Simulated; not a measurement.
# Collinear magnetic orders of KCuCl3

Aim: find out whether KCuCl3 carries moments, and which collinear order costs least.

Main program and level: unnamed code; LDA with U = 6 eV on Cu d; plane-wave spin-polarised DFT, collinear, default PAW files, self-consistent single point.

## Step 1: The starting structure

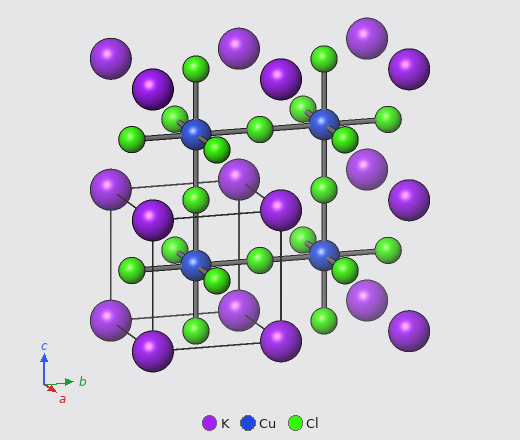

Start, viewed slightly off an axis; potassium purple, copper blue, chlorine green. 1×2×2 cells are drawn. Some periodic images of atoms are drawn too.

Structure file:

```cif
data_structure
_symmetry_space_group_name_H-M 'P 1'
_symmetry_Int_Tables_number 1
_cell_length_a 4.7981
_cell_length_b 4.7981
_cell_length_c 4.7981
_cell_angle_alpha 90.000
_cell_angle_beta 90.000
_cell_angle_gamma 90.000
_cell_volume 110.46
loop_
_atom_site_label
_atom_site_type_symbol
_atom_site_fract_x
_atom_site_fract_y
_atom_site_fract_z
_atom_site_occupancy
K1 K 0.00000 0.00000 0.00000 1
Cu2 Cu 0.50000 0.50000 0.50000 1
Cl3 Cl 0.00000 0.50000 0.50000 1
Cl4 Cl 0.50000 0.00000 0.50000 1
Cl5 Cl 0.50000 0.50000 0.00000 1
```

## Step 2: Run 1 (ferro +)

The density is converged from the given moments; the state reached depends on that start.

All moments start parallel, the simplest order.

Contents of input.yaml:

```yaml
crystal:
  lattice:
    - [4.7980520167, 0.0, 0.0]
    - [0.0, 4.7980520167, 0.0]
    - [0.0, 0.0, 4.7980520167]
  atoms:
    - { symbol: K, position: [0.0, 0.0, 0.0] }
    - { symbol: Cu, position: [0.5, 0.5, 0.5], spin: 1.0 }
    - { symbol: Cl, position: [0.0, 0.5, 0.5] }
    - { symbol: Cl, position: [0.5, 0.0, 0.5] }
    - { symbol: Cl, position: [0.5, 0.5, 0.0] }
magnetization:
  spin_polarized: true
kpoints:
  mp_grid: { grid: [6, 6, 6] }
hamiltonian:
  xc: lda
  hubbard:
    sites: [{ species: Cu, l: d, u_eff: 6.0 }]
    projectors: ortho-atomic
scf:
  occupations: { method: fermi_dirac, width: 0.05 }
checkpoint:
  write: ground.run
  compress: false
  write_wavefunctions: false
  write_every: 100000
```

Run with:

```bash
$ dft run input.yaml --threads 4 --pin off --max-ram 8192MiB --backend cpu --events-out ev --progress --plain --runs-dir out
```

Numbers of over 12 decimals in the logs are rounded to 6 here.

Output:

```text
Engine: dft, aarch64-unknown-linux-gnu
Pseudopotentials: kind: paw
Pseudopotential: K, paw, valence charge 9, recommended cutoff 420 eV (normal), K.paw
Pseudopotential: Cu, paw, valence charge 19, recommended cutoff 420 eV (normal), Cu.paw
Pseudopotential: Cl, paw, valence charge 7, recommended cutoff 420 eV (normal), Cl.paw
Functional definition: SPW92
  exchange = slater_x
  correlation = pw_c
Crystal: 5 atoms, lattice volume = 110.457 Å³
Basis set: ecut = 420 eV, 2109 PW (Γ)
Bands: 30, of which v1, the nominal top of the filled ones, is band 25 counted from 1 (24 counted from 0)
Symmetry: 48 space group operations
Space group: Pm-3m (ITA 221), of the structure as read, at distance tolerance 4.8e-5 Å
Magnetic group: BNS 221.92 (UNI 1594), of the structure as read, at distance tolerance 4.8e-5 Å
k-points: 20 of 216
Non-local potential: K, projectors of the file, l = 0: 3, l = 1: 2, l = 2: 2
Non-local potential: Cu, projectors of the file, l = 0: 3, l = 1: 2, l = 2: 3, l = 3: 1
Non-local potential: Cl, projectors of the file, l = 0: 2, l = 1: 2, l = 2: 2
PAW form: soft (Blöchl's): semilocal exchange-correlation on the pseudo side does not see the compensation charge
PAW frozen core: K, regenerated for the run's functional, and the local potential with it (the file was generated under x = pbe(κ = 0.804, μ = 0.219515), c = pbe(β = 0.066725))
PAW frozen core: Cu, regenerated for the run's functional, and the local potential with it (the file was generated under x = pbe(κ = 0.804, μ = 0.219515), c = pbe(β = 0.066725))
PAW frozen core: Cl, regenerated for the run's functional, and the local potential with it (the file was generated under x = pbe(κ = 0.804, μ = 0.219515), c = pbe(β = 0.066725))
PAW one-centre angular grid: K, 110 points (default); XC on 64 Gauss nodes
PAW one-centre angular grid: Cu, 590 points (default); XC on 64 Gauss nodes
PAW one-centre angular grid: Cl, 110 points (default); XC on 64 Gauss nodes
Initial density: superposition of atomic densities (chi_scale 0.1, normalization cell, long waves kept (reshape's long-wave potential 0.00 eV rms))
Starting moments: Σ|m| = 1 μB on 1 of 5 sites
Initial wavefunctions: pseudopotential atomic-orbital guess
Functional: x = slater, c = lda
SCF iter   1: F=—  HF=-11190.537579 eV  |F-HF|=—  |Δ(HF+E_count)|=         —  Δρ=7.48e-2 (↑2.52e-2 ↓7.48e-2)  dr2=6.35e0  dr2_m=1.80e0  M=0.248 μB ∫|m|=0.261 μB  β_m=0.30  ethr=3.10e-3  ⟨swp⟩=8.2  Hψ=5540  notcnv=0
preconditioner: auto → Kerker (q_TF=auto, 2.383 Å⁻¹)  [metal: Δε(μ)=0.005 eV  Ē_g=12.283 eV  σ=0.050 eV  W_gap=0.02  n_scr=26 (ndim 8)  ℏωp=22.1 eV  f_vac=0.006  D(μ)=3.95/eV (n_scr^D=26)]
spin=Collinear: Kerker preconditioning applied to the charge; magnetization (m = ρ↑ − ρ↓) channel mixes plain (no charge-response kernel on spin).
SCF iter   2: F=—  HF=-11189.398678 eV  |F-HF|=—  |Δ(HF+E_count)|=    1.14e0  Δρ=3.35e-2 (↑2.96e-2 ↓3.35e-2)  dr2=1.86e0  dr2_m=7.70e-1  M=0.239 μB ∫|m|=0.254 μB  β_m=0.30  ethr=3.10e-3  ⟨swp⟩=2.6  Hψ=2585  notcnv=0  defer=40
preconditioner: auto → Resta (q_TF=auto, 2.383 Å⁻¹)  ε∞=4.3  [insulator: Δε(μ)=0.159 eV  Ē_g=12.104 eV  σ=0.050 eV  W_gap=0.54  n_scr=26 (ndim 8)  ℏωp=22.1 eV  f_vac=0.011  D(μ)=1.47/eV (n_scr^D=6)  ε∞_Penn≈4.3]
spin=Collinear: Resta preconditioning applied to the charge; magnetization (m = ρ↑ − ρ↓) channel mixes plain (no charge-response kernel on spin).
SCF iter   3: F=—  HF=-11188.905646 eV  |F-HF|=—  |Δ(HF+E_count)|=   4.93e-1  Δρ=2.18e-2 (↑2.08e-2 ↓2.18e-2)  dr2=6.48e-1  dr2_m=3.92e-1  M=0.235 μB ∫|m|=0.247 μB  β_m=0.30  ethr=3.10e-3  ⟨swp⟩=3.7  Hψ=2520  notcnv=0  defer=40
SCF iter   4: F=—  HF=-11188.718096 eV  |F-HF|=—  |Δ(HF+E_count)|=   1.88e-1  Δρ=1.80e-2 (↑1.80e-2 ↓1.03e-2)  dr2=1.69e-1  dr2_m=1.82e-1  M=0.237 μB ∫|m|=0.247 μB  β_m=0.30  ethr=1.32e-3  ⟨swp⟩=3.3  Hψ=2489  notcnv=0  defer=40
SCF iter   5: F=—  HF=-11188.677741 eV  |F-HF|=—  |Δ(HF+E_count)|=   4.04e-2  Δρ=1.27e-2 (↑8.56e-3 ↓1.27e-2)  dr2=1.29e-2  dr2_m=1.12e-1  M=0.222 μB ∫|m|=0.230 μB  β_m=0.30  ethr=3.45e-4  ⟨swp⟩=3.0  Hψ=2365  notcnv=0  defer=40
SCF iter   6: F=—  HF=-11188.685026 eV  |F-HF|=—  |Δ(HF+E_count)|=   7.29e-3  Δρ=7.81e-3 (↑7.81e-3 ↓7.77e-3)  dr2=2.31e-3  dr2_m=6.06e-2  M=0.214 μB ∫|m|=0.221 μB  β_m=0.30  ethr=2.62e-5  ⟨swp⟩=2.0  Hψ=2213  notcnv=0  defer=40
SCF iter   7: F=—  HF=-11188.695923 eV  |F-HF|=—  |Δ(HF+E_count)|=   1.09e-2  Δρ=7.64e-3 (↑4.67e-3 ↓7.64e-3)  dr2=6.57e-3  dr2_m=3.83e-2  M=0.199 μB ∫|m|=0.206 μB  β_m=0.30  ethr=4.72e-6  ⟨swp⟩=2.0  Hψ=2217  notcnv=0  defer=40
SCF iter   8: F=—  HF=-11188.698469 eV  |F-HF|=—  |Δ(HF+E_count)|=   2.55e-3  Δρ=5.31e-3 (↑4.04e-3 ↓5.31e-3)  dr2=1.30e-3  dr2_m=2.21e-2  M=0.189 μB ∫|m|=0.195 μB  β_m=0.30  ethr=4.72e-6  ⟨swp⟩=2.0  Hψ=1654  notcnv=0  defer=40
Mixer restart at iter 8: flushing history
spin-set hold released at iteration 8 (site moments contracting): the magnetisation degrees of freedom join the quasi-Newton model from the next iteration; the mixer history was flushed
SCF iter   9: F=—  HF=-11188.700184 eV  |F-HF|=—  |Δ(HF+E_count)|=   1.72e-3  Δρ=3.92e-3 (↑3.32e-3 ↓3.92e-3)  dr2=3.35e-4  dr2_m=1.33e-2  M=0.179 μB ∫|m|=0.184 μB  β_m=0.65  ethr=2.65e-6  ⟨swp⟩=1.5  Hψ=1312  notcnv=0  defer=40
[...]
SCF iter  13: F=—  HF=-11188.704008 eV  |F-HF|=—  |Δ(HF+E_count)|=   3.53e-4  Δρ=2.60e-4 (↑1.26e-4 ↓2.60e-4)  dr2=2.50e-5  dr2_m=3.33e-5  M=0.042 μB ∫|m|=0.043 μB  β_m=0.94  ethr=3.89e-8  ⟨swp⟩=3.0  Hψ=2375  notcnv=0  defer=40
SCF iter  14: F=—  HF=-11188.704083 eV  |F-HF|=—  |Δ(HF+E_count)|=   7.49e-5  Δρ=4.10e-5 (↑4.10e-5 ↓2.16e-5)  dr2=4.54e-7  dr2_m=8.97e-7  M=0.007 μB ∫|m|=0.007 μB  β_m=0.86  ethr=3.89e-8  ⟨swp⟩=2.0  Hψ=2102  notcnv=0  defer=40
SCF iter  15: F=—  HF=-11188.704085 eV  |F-HF|=—  |Δ(HF+E_count)|=   2.65e-6  Δρ=2.42e-5 (↑2.42e-5 ↓1.26e-5)  dr2=8.24e-7  dr2_m=1.25e-7  M=0.002 μB ∫|m|=0.003 μB  β_m=0.93  ethr=9.27e-10  ⟨swp⟩=2.0  Hψ=2131  notcnv=0  defer=40
iter 16 did not close the SCF: its close was put off for a magnetic moment that had not settled (scf_convergence_deferred on its scf_iter line)
SCF iter  16: F=-11188.704086 eV  HF=-11188.704086 eV  |F-HF|=1.07e-9  |Δ(HF+E_count)|=   1.50e-7  Δρ=4.15e-6 (↑4.15e-6 ↓3.58e-6)  dr2=7.03e-9  dr2_m=1.35e-8  M=-0.001 μB ∫|m|=0.001 μB  β_m=0.84  ethr=2.04e-10  ⟨swp⟩=1.1  Hψ=3395  notcnv=0
iter 17 did not close the SCF: its close was put off for a magnetic moment that had not settled (scf_convergence_deferred on its scf_iter line)
SCF iter  17: F=-11188.704086 eV  HF=-11188.704086 eV  |F-HF|=6.09e-10  |Δ(HF+E_count)|=   2.25e-8  Δρ=2.17e-6 (↑2.17e-6 ↓1.14e-6)  dr2=1.14e-9  dr2_m=2.61e-9  M=-0.000 μB ∫|m|=0.000 μB  β_m=0.92  ethr=1.43e-11  ⟨swp⟩=1.0  Hψ=3407  notcnv=0
iter 18 did not close the SCF: its close was put off for a magnetic moment that had not settled (scf_convergence_deferred on its scf_iter line)
SCF iter  18: F=-11188.704086 eV  HF=-11188.704086 eV  |F-HF|=2.00e-11  |Δ(HF+E_count)|=   5.58e-9  Δρ=2.51e-7 (↑2.51e-7 ↓2.41e-7)  dr2=3.81e-11  dr2_m=5.63e-11  M=0.000 μB ∫|m|=0.000 μB  β_m=0.96  ethr=2.33e-12  ⟨swp⟩=1.0  Hψ=3649  notcnv=0
SCF iter  19: F=-11188.704086 eV  HF=-11188.704086 eV  |F-HF|=5.46e-12  |Δ(HF+E_count)|=  1.31e-10  Δρ=2.97e-8 (↑2.93e-8 ↓2.97e-8)  dr2=4.09e-12  dr2_m=3.03e-13  M=0.000 μB ∫|m|=0.000 μB  ethr=1.00e-12  ⟨swp⟩=1.0  Hψ=3138  notcnv=0
SCF 1 converged in 19 iterations: F = -11188.704086 eV  dr2 = 4.09e-12
  greatest PAW one-centre occupation: 1.000 electrons in one spin orbital (limit 2), on the Cu atom at site 1 (counted from 0), in its partial waves of l = 0
WARN: the starting moments were not kept: the SCF closed with an absolute magnetisation of 8.0e-7 μB, where they sum to 1 μB in size (1 site). That is at most 0.1 of that sum. Measured as dr2_m measures the in/out step, that magnetisation stands 4.4e-13 eV from none, at or under the dr2_threshold of 1.0e-7 eV: it is no larger than a step whose dr2_m would equal this threshold. The system may hold no moment; this SCF  [...]
SCF converged after 19 iterations
Magnetization: 0.0000 μB (24.5000 up, 24.5000 down)
Absolute magnetization: 0.0000 μB (∫|ρ↑−ρ↓|, with the PAW one-centre terms)
Spin contamination: 0.0000 ħ² per cell (⟨S²⟩ above its minimum at these occupations)
Per-site moments (μB) at R_I (Å): [(-2.3946455881200015e-9, 1.399503), (3.4545106127349884e-7, 0.989598), (1.1903896100749906e-7, 0.989598), (1.190389611191117e-7, 0.989598), (1.1903896082610839e-7, 0.989598)]
Free energy (F): -11188.704086 eV
Harris-Foulkes:  -11188.704086 eV  (|F-HF|=5.46e-12)
Internal energy: -11188.684099 eV  (E = F + TS)
E sigma→0 (E₀):  -11188.694093 eV
Entropy (-TS):   -0.019986 eV (-3.997 meV/atom)
Fermi energy:    4.035306 eV
--- Per-component energies (eV) ---
  E_band       = -709.829192
  E_kinetic    = 1035.258663
  E_local      = -7620.670789  (includes V_loc(G=0)·N_el)
  E_nonlocal   = 511.000043
  E_hartree    = 3262.316135
  E_xc         = -537.290372
  E_vxc        = -640.114921  (∫ρ·V_xc dr)
  E_hubbard    = 0.852585  (on-site DFT+U / exact-exchange correction)
  E_vhub       = -27.377349  (the Hubbard potential's part of the band-sum identity)
  E_paw        = -4219.890794  (= ΣΔE_a)
  E_vpaw       = -492.557645  (= ΣTr[D̂ρ^β])
  E_aug_tail   = 0.000543  (compensation charges beyond the density's cutoff)
  E_ewald      = -3621.538750
  E_core_change = 1.278635  (= ΣΔE_core)
  E_smearing   = -0.019986  (= −TS)
  E_closure    = 0.000000  (closes the sum)
  Σ components = -11188.704086   (vs F -11188.704086, Δ=0.00e0)
Occupation matrices written to <dir>
```

Run time: 4 s. Hardware: 4 threads of Arm Neoverse V2, shared host; peak memory 0.47 GiB.

The site moment vanishes on all atoms.

The run ends non-magnetic by the rule used here (no moment over 0.15 μB; the largest is 0.000).

## Step 3: Start 2: antiferro q=(1/2,1/2,1/2) +−

Wavevectors q are in fractions of the reciprocal vectors of the first cell as typed.

Opposed moments come next; the k mesh has the same density, so that energies compare.

This order needs a doubled cell of 10 atoms.

input.yaml, the sections that differ from step 2:

```yaml
crystal:
  lattice:
    - [9.5961040334, 0.0, 0.0]
    - [4.7980520167, 4.7980520167, 0.0]
    - [4.7980520167, 0.0, 4.7980520167]
  atoms:
    - { symbol: K, position: [0.0, 0.0, 0.0] }
    - { symbol: K, position: [0.5, 0.0, 0.0] }
    - { symbol: Cu, position: [0.75, 0.5, 0.5], spin: 1.0 }
    - { symbol: Cu, position: [0.25, 0.5, 0.5], spin: -1.0 }
    - { symbol: Cl, position: [0.5, 0.5, 0.5] }
    - { symbol: Cl, position: [0.0, 0.5, 0.5] }
    - { symbol: Cl, position: [0.0, 0.0, 0.5] }
    - { symbol: Cl, position: [0.5, 0.0, 0.5] }
    - { symbol: Cl, position: [0.0, 0.5, 0.0] }
    - { symbol: Cl, position: [0.5, 0.5, 0.0] }
kpoints:
  mp_grid: { grid: [3, 6, 6] }
# magnetization, hamiltonian, scf, checkpoint: as in step 2
```

Output:

```text
[...]
Crystal: 10 atoms, lattice volume = 220.915 Å³
Basis set: ecut = 420 eV, 4285 PW (Γ)
Bands: 60, of which v1, the nominal top of the filled ones, is band 49 counted from 1 (48 counted from 0)
Symmetry: 48 space group operations
[...]
k-points: 10 of 108
[...]
Starting moments: Σ|m| = 2 μB on 2 of 10 sites
Starting magnetic order: antiferromagnet; a translation exchanges its spin sublattices: spin-degenerate at every k-point
[...]
SCF iter   1: F=—  HF=-22381.052469 eV  |F-HF|=—  |Δ(HF+E_count)|=         —  Δρ=5.67e-2 (↑5.67e-2 ↓5.67e-2)  dr2=1.27e1  dr2_m=3.79e0  M=0.000 μB ∫|m|=0.192 μB  β_m=0.30  ethr=3.10e-3  ⟨swp⟩=9.3  Hψ=2608  notcnv=0  defer=4
[...]
SCF iter  17: F=-22377.408172 eV  HF=-22377.408172 eV  |F-HF|=4.51e-10  |Δ(HF+E_count)|=   3.29e-9  Δρ=2.78e-7 (↑2.78e-7 ↓2.78e-7)  dr2=9.00e-10  dr2_m=2.97e-11  M=0.000 μB ∫|m|=0.000 μB  ethr=8.76e-12  ⟨swp⟩=1.0  Hψ=1521  notcnv=0
SCF 1 converged in 17 iterations: F = -22377.408172 eV  dr2 = 9.00e-10
[...]
SCF converged after 17 iterations
Magnetization: 0.0000 μB (49.0000 up, 49.0000 down)
Absolute magnetization: 0.0000 μB (∫|ρ↑−ρ↓|, with the PAW one-centre terms)
[...]
Per-site moments (μB) at R_I (Å): [(3.0369996698487116e-18, 1.399503), (-3.0369996698487162e-18, 1.399503), (1.5598522734675396e-6, 0.989598), (-1.5598522734675385e-6, 0.989598), (-1.3747384327554126e-18, 0.989598), (1.3748961950160717e-18, 0.989598), (-3.6588679255165746e-18, 0.989598), (3.658867925516585e-18, 0.989598), (6.825420866372551e-19, 0.989598), (-6.825420866372671e-19, 0.989598)]
Free energy (F): -22377.408172 eV
[...]
Internal energy: -22377.368199 eV  (E = F + TS)
E sigma→0 (E₀):  -22377.388185 eV
Entropy (-TS):   -0.039973 eV (-3.997 meV/atom)
Fermi energy:    4.035305 eV
[...]
Occupation matrices written to <dir>
```

It took 3.4 s on 4 threads; peak memory 0.79 GiB; 12 s of CPU time.

The site moment vanishes on all atoms.

The run ends non-magnetic by the rule used here (no moment over 0.15 μB; the largest is 0.000).

## Step 4: Run 3 (antiferro q=(0,0,1/2) +−)

A self-consistent run from these starting moments shows which magnetic state they lead to.

The cell is doubled to 10 atoms to hold this order.

This run holds the same structure in another cell (a 9.596 → 4.798 Å, b 6.785 → 4.798 Å, c 6.785 → 9.596 Å, α 60.0 → 90.0°, β 45.0 → 90.0°, γ 45.0 → 90.0°).

input.yaml, the sections that differ from step 3:

```yaml
crystal:
  lattice:
    - [4.7980520167, 0.0, 0.0]
    - [0.0, 4.7980520167, 0.0]
    - [0.0, 0.0, 9.5961040334]
  atoms:
    - { symbol: K, position: [0.0, 0.0, 0.0] }
    - { symbol: K, position: [0.0, 0.0, 0.5] }
    - { symbol: Cu, position: [0.5, 0.5, 0.25], spin: 1.0 }
    - { symbol: Cu, position: [0.5, 0.5, 0.75], spin: -1.0 }
    - { symbol: Cl, position: [0.0, 0.5, 0.25] }
    - { symbol: Cl, position: [0.0, 0.5, 0.75] }
    - { symbol: Cl, position: [0.5, 0.0, 0.25] }
    - { symbol: Cl, position: [0.5, 0.0, 0.75] }
    - { symbol: Cl, position: [0.5, 0.5, 0.0] }
    - { symbol: Cl, position: [0.5, 0.5, 0.5] }
kpoints:
  mp_grid: { grid: [6, 6, 3] }
# magnetization, hamiltonian, scf, checkpoint: as in step 3
```

Output:

```text
[...]
Crystal: 10 atoms, lattice volume = 220.915 Å³
Basis set: ecut = 420 eV, 4277 PW (Γ)
Bands: 60, of which v1, the nominal top of the filled ones, is band 49 counted from 1 (48 counted from 0)
Symmetry: 16 space group operations
[...]
k-points: 20 of 108
[...]
Starting moments: Σ|m| = 2 μB on 2 of 10 sites
[...]
Free energy (F): -22377.408171 eV
[...]
Internal energy: -22377.368199 eV  (E = F + TS)
E sigma→0 (E₀):  -22377.388185 eV
Entropy (-TS):   -0.039973 eV (-3.997 meV/atom)
Fermi energy:    4.035289 eV
[...]
Occupation matrices written to <dir>
[key lines of the parts left out:]
SCF converged after 20 iterations
Magnetization: 0.0000 μB (49.0000 up, 49.0000 down)
```

Elapsed: 7.3 s, on 4 threads; peak memory 0.89 GiB.

The site moment vanishes on all atoms.

The run ends non-magnetic by the rule used here (no moment over 0.15 μB; the largest is 0.000).

## Step 5: Start 4: antiferro q=(0,1/2,1/2) +−

The cell is doubled to 10 atoms to hold this order.

This run holds the same structure in another cell (b 4.798 → 9.596 Å, c 9.596 → 6.785 Å, α 90.0 → 45.0°).

input.yaml, the sections that differ from step 4:

```yaml
crystal:
  lattice:
    - [4.7980520167, 0.0, 0.0]
    - [0.0, 9.5961040334, 0.0]
    - [0.0, 4.7980520167, 4.7980520167]
  atoms:
    - { symbol: K, position: [0.0, 0.0, 0.0] }
    - { symbol: K, position: [0.0, 0.5, 0.0] }
    - { symbol: Cu, position: [0.5, 0.0, 0.5], spin: 1.0 }
    - { symbol: Cu, position: [0.5, 0.5, 0.5], spin: -1.0 }
    - { symbol: Cl, position: [0.0, 0.0, 0.5] }
    - { symbol: Cl, position: [0.0, 0.5, 0.5] }
    - { symbol: Cl, position: [0.5, 0.75, 0.5] }
    - { symbol: Cl, position: [0.5, 0.25, 0.5] }
    - { symbol: Cl, position: [0.5, 0.25, 0.0] }
    - { symbol: Cl, position: [0.5, 0.75, 0.0] }
kpoints:
  mp_grid: { grid: [6, 3, 6] }
# magnetization, hamiltonian, scf, checkpoint: as in step 4
```

Output:

```text
[...]
Crystal: 10 atoms, lattice volume = 220.915 Å³
Basis set: ecut = 420 eV, 4269 PW (Γ)
Bands: 60, of which v1, the nominal top of the filled ones, is band 49 counted from 1 (48 counted from 0)
Symmetry: 16 space group operations
[...]
k-points: 24 of 108
[...]
Starting moments: Σ|m| = 2 μB on 2 of 10 sites
[...]
Free energy (F): -22377.408172 eV
[...]
Internal energy: -22377.368199 eV  (E = F + TS)
E sigma→0 (E₀):  -22377.388185 eV
Entropy (-TS):   -0.039973 eV (-3.997 meV/atom)
Fermi energy:    4.035308 eV
[...]
Occupation matrices written to <dir>
[key lines of the parts left out:]
SCF converged after 19 iterations
Magnetization: 0.0000 μB (49.0000 up, 49.0000 down)
```

The job ended after 8.5 s (4 threads; peak memory 0.98 GiB).

The run ends non-magnetic by the rule used here (no moment over 0.15 μB; the largest is 0.000).

## Step 6: Results

```json
{
 "lowest state found": "non-magnetic",
 "starts that kept a moment": "0 of 4"
}
```

None of the 4 starts keeps a moment, so these runs find no magnetism at this level; orders in larger cells may still exist. The runs' energies spread over under 0.001 meV an atom.

What this leaves open: Only free energies at a smearing of 0.05 eV are compared; with states at the Fermi level the differences shift at zero width. Only 1 distinct collinear end states were compared; further patterns, canted and longer-period orders are not in the ranking. The cell is a computed entry of a database, at its computed volume; whether it is the phase that this substance takes at low temperature was not checked, so the results belong to this structure alone. This state has no gap, for one spin at least. Whether the real crystal is a metal was not checked: correlation or a distortion that this level or cell lacks can open a gap in such compounds, and a U can create order in a metal.

[Logs and program files are shortened in this print: banners, set-up blocks, solver, clock and traceback lines can be left out without a mark of their own.]

[Logs are printed without paths, hosts, clocks, repeated set-up lines and the standing remarks that a program may print on its own settings, such as how far it seeks lower states.]

[Hosts, paths, dates, database ids (printed as entryN), source tags and the programs' standing remarks are cut or masked in the printed files.]

[Where a cell is said to come from a database of computed structures, the database is the Materials Project.]
